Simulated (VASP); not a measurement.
# How the atoms sit in CrCuO₂

CrCuO₂ in the monoclinic space group C2/m, a = 5.094 Å, b = 2.978 Å, c = 5.957 Å and β = 106.3°. Cell and atoms were relaxed with SCAN in VASP.

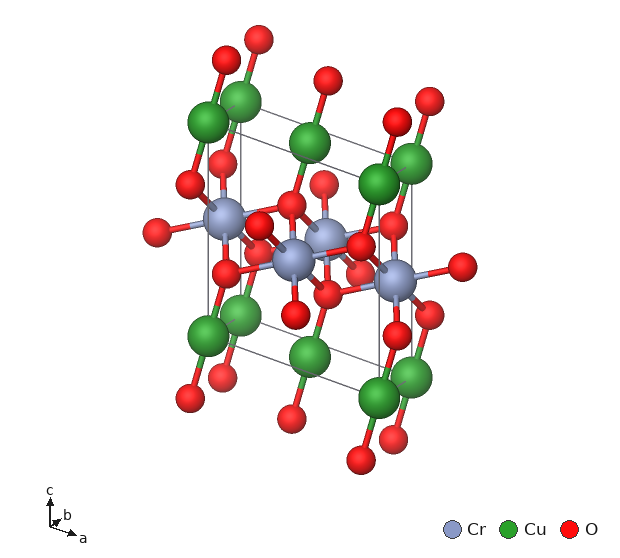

The frame is the conventional cell. Atoms beyond the cell are drawn where they complete the neighbours of those inside.

## Read from the plot

1. By how many O atoms is Cr surrounded, and in which shape?
2. By how many O atoms is Cu surrounded, and in which shape?
3. And seen from O: to which atoms is it bound?

## Answers

1. Six O, at the corners of a distorted octahedron, 1.99 Å away.
2. Two O, in a straight line, 1.84 Å away.
3. To three Cr and one Cu.

Cost of the run (VASP, cell relaxation, SCAN, spin-polarised, CrCuO2, 8 atoms, k-mesh 7×4×7, cutoff 520 eV): 38 min of wall time on 8 MPI ranks of AMD EPYC 7R43 (Zen 3), shared host.
